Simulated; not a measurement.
Single-point calculation of FeO

FeO (2 atoms in the cell), computed with DFT PBE+U, scalar-relativistic, plane waves, PAW, Ueff = 5.3 eV on Fe d, spin-polarised.

The structure derives from an entry of the Crystallography Open Database. Figures and captions count atoms from 1; the log counts them from 0 in places.

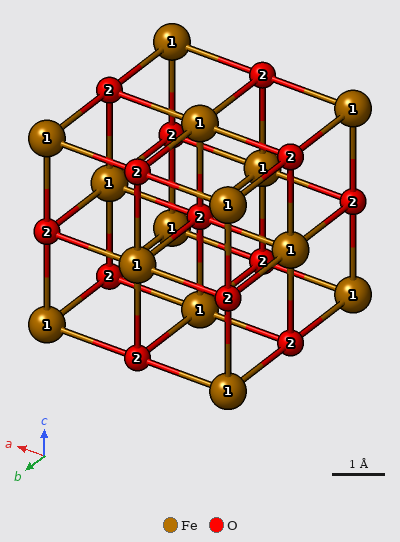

*The input geometry (ball-and-stick view of the cell 4 times as large as that of the calculation, set on its symmetry axes, seen at an oblique angle; atoms are numbered from 1 in the order of the input).*

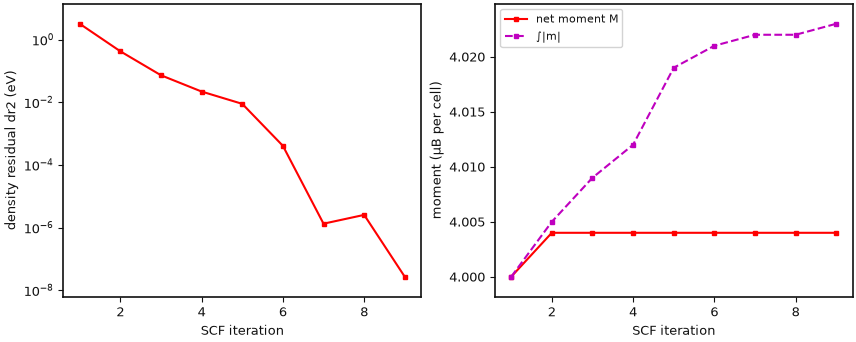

*Convergence of the self-consistent field: density residual dr2 and magnetic moment against the SCF iteration.*

The residual falls almost steadily, with no more than small rises. The net moment stays at 4.0 μB per cell.

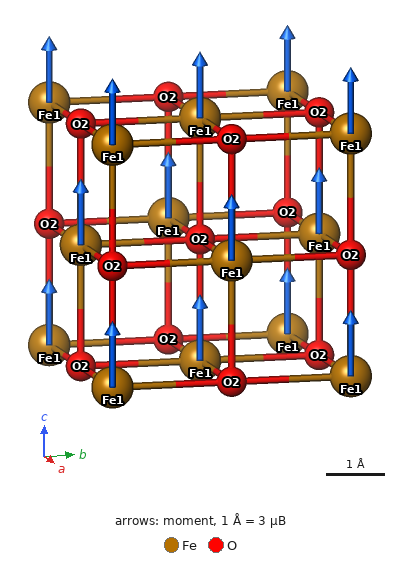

*Magnetic moments of the sites as blue arrows (ball-and-stick view of the cell 4 times as large as that of the calculation, set on its symmetry axes, seen slightly off an axis; atoms are numbered from 1 in the order of the input); small moments hardly show. The run is collinear, so the axis drawn is arbitrary.*

Site moments: Fe1 (3.55 μB); O2 (0.22 μB). They are counted near the atoms and needn't add up to the moment of the cell.

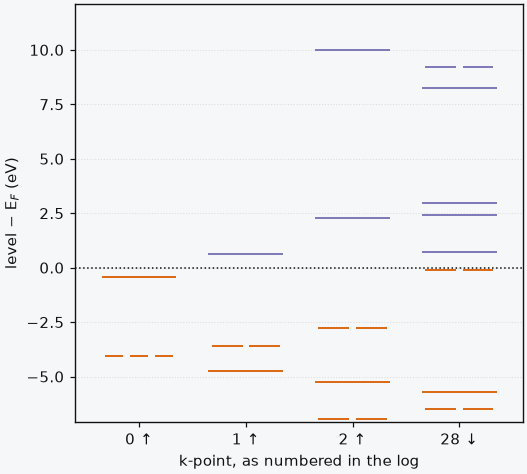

*Kohn–Sham levels near the Fermi level (dotted) at the few k-points that the log prints; levels within 0.02 eV of each other stand side by side.*

The system is metallic on the full mesh.

The input that produced these results follows, with the program's output.

**Input file**
```yaml
crystal:
  lattice:
    - [0.0, 2.1554, 2.1554]
    - [2.1554, 0.0, 2.1554]
    - [2.1554, 2.1554, 0.0]
  atoms:
    - { symbol: Fe, position: [0.0, 0.0, 0.0], spin: 4.0 }
    - { symbol: O, position: [0.5, 0.5, 0.5] }
basis:
  ecutwfc: 420
kpoints:
  mp_grid: { grid: [8, 8, 8] }
hamiltonian:
  xc: pbe
  hubbard: { sites: [{ species: Fe, l: d, u_eff: 5.3 }] }
scf:
  occupations: { method: gaussian, width: 0.1 }
  lower_state_search: "off"
output:
  forces: true
  stress: true
  eigenvalues: true
  populations: true
magnetization:
  spin_polarized: true
```

Launch command:
```bash
dft run input.yaml --threads 1 --pin off --max-ram 2560MiB --backend cpu --events-out ev --progress --plain --runs-dir out
```

**Output**
```
Fe: projections on atomic orbitals take those of the free atom [Ne] 3s2 3p6 3d6 4s2, of charge +0.00 (hamiltonian.pseudopotentials.projection_atoms); the dataset's partial waves leave at most 1.1e-6 of an orbital's norm unspanned inside its sphere
O: projections on atomic orbitals take those of the free atom [He] 2s2 2p4, of charge +0.00 (hamiltonian.pseudopotentials.projection_atoms); the dataset's partial waves leave at most 1.9e-8 of an orbital's norm unspanned inside its sphere
Engine: dft, x86_64-unknown-linux-gnu
Pseudopotentials: kind: paw
Pseudopotential: Fe, paw, valence charge 16, recommended cutoff 420 eV (normal), Fe.paw
Pseudopotential: O, paw, valence charge 6, recommended cutoff 420 eV (normal), O.paw
Functional definition: PBE
  parameter kappa = 0.804
  parameter beta = 0.06672455060314922
  exchange = pbe_x(kappa = kappa, mu = beta*pi^2/3)
  correlation = pbe_c(beta = beta)
Crystal: 2 atoms, lattice volume = 20.027 Å³
Basis set: ecut = 420 eV, 387 PW (Γ), exchange–correlation on 48×48×48 points (8 copies of the dense FFT grid, shifted against one another)
Bands: 17, of which v1, the nominal top of the filled ones, is band 11 counted from 1 (10 counted from 0)
Symmetry: 48 space group operations
Space group: Fm-3m (ITA 225), of the structure as read, at distance tolerance 2.7e-5 Å
Magnetic group: BNS 225.116 (UNI 1618), of the structure as read, at distance tolerance 2.7e-5 Å
k-points: 29 of 512
Non-local potential: Fe, projectors of the file, l = 0: 3, l = 1: 2, l = 2: 3, l = 3: 1
Non-local potential: O, projectors of the file, l = 0: 2, l = 1: 2, l = 2: 1
PAW form: soft (Blöchl's): semilocal exchange-correlation on the pseudo side does not see the compensation charge
PAW one-centre angular grid: Fe, 590 points (default); XC on 64 Gauss nodes
PAW one-centre angular grid: O, 110 points (default); XC on 64 Gauss nodes
Initial density: superposition of atomic densities (chi_scale 0.1, normalization cell, long waves kept (reshape's long-wave potential 0.00 eV rms))
Starting moments: Σ|m| = 4 μB on 1 of 2 sites
Initial wavefunctions: pseudopotential atomic-orbital guess
Functional: x = pbe(κ = 0.804, μ = 0.2195149727645171), c = pbe(β = 0.06672455060314922)
SCF iter   1: F=—  HF=-5045.065389 eV  |F-HF|=—  |Δ(HF+E_count)|=         —  Δρ=7.93e-2 (↑7.93e-2 ↓7.86e-2)  dr2=3.21e0  dr2_m=1.97e-1  M=4.000 μB ∫|m|=4.000 μB  β_m=0.30  ethr=3.10e-3  ⟨swp⟩=4.0  Hψ=4056  notcnv=0
preconditioner: auto → none  [metal: Δε(μ)=0.015 eV  Ē_g=14.697 eV  σ=0.100 eV  W_gap=0.08  n_scr=8 (ndim 8)  ℏωp=31.0 eV  f_vac=0.000  D(μ)=2.24/eV (n_scr^D=26)  sad-step TF]
SCF iter   2: F=—  HF=-5044.523661 eV  |F-HF|=—  |Δ(HF+E_count)|=   5.42e-1  Δρ=3.97e-2 (↑3.97e-2 ↓2.94e-2)  dr2=4.24e-1  dr2_m=9.56e-2  M=4.004 μB ∫|m|=4.005 μB  β_m=0.30  ethr=3.10e-3  ⟨swp⟩=2.7  Hψ=2181  notcnv=0  defer=38
Mixer restart at iter 2: flushing history
spin-set hold released at iteration 2 (the charge has settled, or the pull on large starting moments outlasts its swing): the magnetisation degrees of freedom join the quasi-Newton model from the next iteration; the mixer history was flushed
SCF iter   3: F=—  HF=-5044.539521 eV  |F-HF|=—  |Δ(HF+E_count)|=   1.59e-2  Δρ=2.34e-2 (↑2.01e-2 ↓2.34e-2)  dr2=7.28e-2  dr2_m=4.85e-2  M=4.004 μB ∫|m|=4.009 μB  β_m=0.40  ethr=1.93e-3  ⟨swp⟩=2.1  Hψ=1677  notcnv=0  defer=56
SCF iter   4: F=—  HF=-5044.620007 eV  |F-HF|=—  |Δ(HF+E_count)|=   8.05e-2  Δρ=1.56e-2 (↑1.05e-2 ↓1.56e-2)  dr2=2.20e-2  dr2_m=1.87e-2  M=4.004 μB ∫|m|=4.012 μB  β_m=0.54  ethr=3.31e-4  ⟨swp⟩=2.3  Hψ=1629  notcnv=0  defer=55
SCF iter   5: F=—  HF=-5044.676849 eV  |F-HF|=—  |Δ(HF+E_count)|=   5.68e-2  Δρ=4.81e-3 (↑4.81e-3 ↓4.16e-3)  dr2=8.91e-3  dr2_m=1.39e-3  M=4.004 μB ∫|m|=4.019 μB  β_m=0.53  ethr=1.00e-4  ⟨swp⟩=2.5  Hψ=1940  notcnv=0  defer=51
SCF iter   6: F=—  HF=-5044.677889 eV  |F-HF|=—  |Δ(HF+E_count)|=   1.04e-3  Δρ=1.30e-3 (↑5.85e-4 ↓1.30e-3)  dr2=4.07e-4  dr2_m=7.99e-5  M=4.004 μB ∫|m|=4.021 μB  β_m=0.65  ethr=4.05e-5  ⟨swp⟩=1.6  Hψ=1400  notcnv=0  defer=51
SCF iter   7: F=—  HF=-5044.677835 eV  |F-HF|=—  |Δ(HF+E_count)|=   5.38e-5  Δρ=2.38e-4 (↑2.20e-4 ↓2.38e-4)  dr2=1.33e-6  dr2_m=9.03e-6  M=4.004 μB ∫|m|=4.022 μB  β_m=0.82  ethr=1.85e-6  ⟨swp⟩=1.7  Hψ=1207  notcnv=0  defer=51
SCF iter   8: F=—  HF=-5044.677847 eV  |F-HF|=—  |Δ(HF+E_count)|=   1.15e-5  Δρ=1.02e-4 (↑6.16e-5 ↓1.02e-4)  dr2=2.54e-6  dr2_m=4.56e-7  M=4.004 μB ∫|m|=4.022 μB  β_m=0.91  ethr=6.03e-9  ⟨swp⟩=2.0  Hψ=1589  notcnv=0  defer=51
SCF iter   9: F=-5044.677847 eV  HF=-5044.677847 eV  |F-HF|=8.05e-9  |Δ(HF+E_count)|=   3.48e-8  Δρ=1.92e-5 (↑6.63e-6 ↓1.92e-5)  dr2=2.68e-8  dr2_m=2.97e-8  M=4.004 μB ∫|m|=4.023 μB  ethr=4.55e-10  ⟨swp⟩=4.9  Hψ=4200  notcnv=0
SCF 1 converged in 9 iterations: F = -5044.677847 eV  dr2 = 2.68e-8
  greatest PAW one-centre occupation: 1.005 electrons in one spin orbital (limit 2), on the Fe atom at site 0 (counted from 0), in its partial waves of l = 1
SCF converged after 9 iterations
Magnetization: 4.0039 μB (13.0020 up, 8.9980 down)
Absolute magnetization: 4.0226 μB (∫|ρ↑−ρ↓|, with the PAW one-centre terms)
Spin contamination: 0.0144 ħ² per cell (⟨S²⟩ above its minimum at these occupations)
Per-site moments (μB) at R_I (Å): [(3.553077108642022, 0.8891025000000001), (0.2218362601301865, 0.8891025000000001)]
Free energy (F): -5044.677847 eV
Harris-Foulkes:  -5044.677847 eV  (|F-HF|=8.05e-9)
Internal energy: -5044.669913 eV  (E = F + TS)
E sigma→0 (E₀):  -5044.673880 eV
Entropy (-TS):   -0.007934 eV (-3.967 meV/atom)
Fermi energy:    15.125206 eV
--- Per-component energies (eV) ---
  E_band       = -281.904549
  E_kinetic    = 514.320880
  E_local      = -2594.472476  (includes V_loc(G=0)·N_el)
  E_nonlocal   = 279.275243
  E_hartree    = 1056.393714
  E_xc         = -188.006733
  E_vxc        = -241.093392  (∫ρ·V_xc dr)
  E_hubbard    = 2.336912  (on-site DFT+U / exact-exchange correction)
  E_vhub       = -11.944892  (the Hubbard potential's part of the band-sum identity)
  E_paw        = -1529.064262  (= ΣΔE_a)
  E_vpaw       = -340.776888  (= ΣTr[D̂ρ^β])
  E_aug_tail   = 0.003421  (compensation charges beyond the density's cutoff)
  E_ewald      = -2585.456612
  E_smearing   = -0.007934  (= −TS)
  E_closure    = -0.000000  (closes the sum)
  Σ components = -5044.677847   (vs F -5044.677847, Δ=0.00e0)
--- Forces (eV/Å), atoms counted from 1 ---
  atom   1  Fe    -0.00000000    -0.00000000    -0.00000000
  atom   2  O      0.00000000    -0.00000000     0.00000000
  max |Σ_I F_I| component: 1.64e-29 eV/Å
--- Stress (GPa, compression-positive) ---
        4.107429      -0.000000      -0.000000
        0.000000       4.107429       0.000000
       -0.000000       0.000000       4.107429
  P = ⅓ Tr σ = 4.1074 GPa (41.074 kbar)
--- Band table (eV; the first three rows and the last of 58) ---
  k-point 0 ↑: bands = ["-75.7184", "-41.7366", "-41.7366", "-41.7366", "-5.8853", "7.7815", "7.7815", "7.7815", "7.9331", "7.9331", "11.0806", "11.0806", "11.0806", "14.6973", "29.8526", "31.5096", "31.5096"]
  k-point 1 ↑: bands = ["-75.7177", "-41.7443", "-41.7376", "-41.7376", "-5.7273", "7.5306", "7.5425", "7.5425", "7.9141", "7.9141", "10.3860", "11.5134", "11.5134", "15.7416", "27.7423", "30.9591", "30.9591"]
  k-point 2 ↑: bands = ["-75.7162", "-41.7626", "-41.7401", "-41.7401", "-5.3199", "6.6108", "6.8921", "6.8921", "8.1753", "8.1753", "9.8545", "12.3443", "12.3443", "17.4269", "25.1211", "29.2078", "29.2078"]
  k-point 28 ↓: bands = ["-71.4069", "-37.5659", "-37.5659", "-37.5487", "-4.0480", "8.6214", "8.6214", "9.3997", "15.0360", "15.0360", "15.8474", "17.5318", "18.1094", "23.3848", "24.3593", "24.3593", "27.2780"]
Occupation matrices written to [file]
--- Löwdin populations: 2 sites ---
  site symbol       q [e]    m [muB]
     0     Fe     14.8003     3.7026
     1      O      7.0684     0.3059
  spilling = 0.005969 (of n_electrons = 22.000000)
```

**Summary**

- outcome: converged
- space group (tolerance 0.01 Å): Fm-3m (225)
- electrons treated: 22
- free energy: −5044.6778 eV
- Fermi energy: 15.125 eV
- gap on the k-point mesh: none (metallic)
- net moment of the cell: 4.00 μB
- integrated absolute moment: 4.02 μB
- pressure: 4.11 GPa
- largest force (length of the vector): under 0.001 eV/Å
- hardware: 1 thread of Intel Xeon @ 2.50GHz (Skylake/Cascade Lake), 189 GiB of memory available, shared host
- wall time: 6.8 s
- peak memory: 0.32 GiB

**Remarks**

The electronic state found may not be the lowest one.
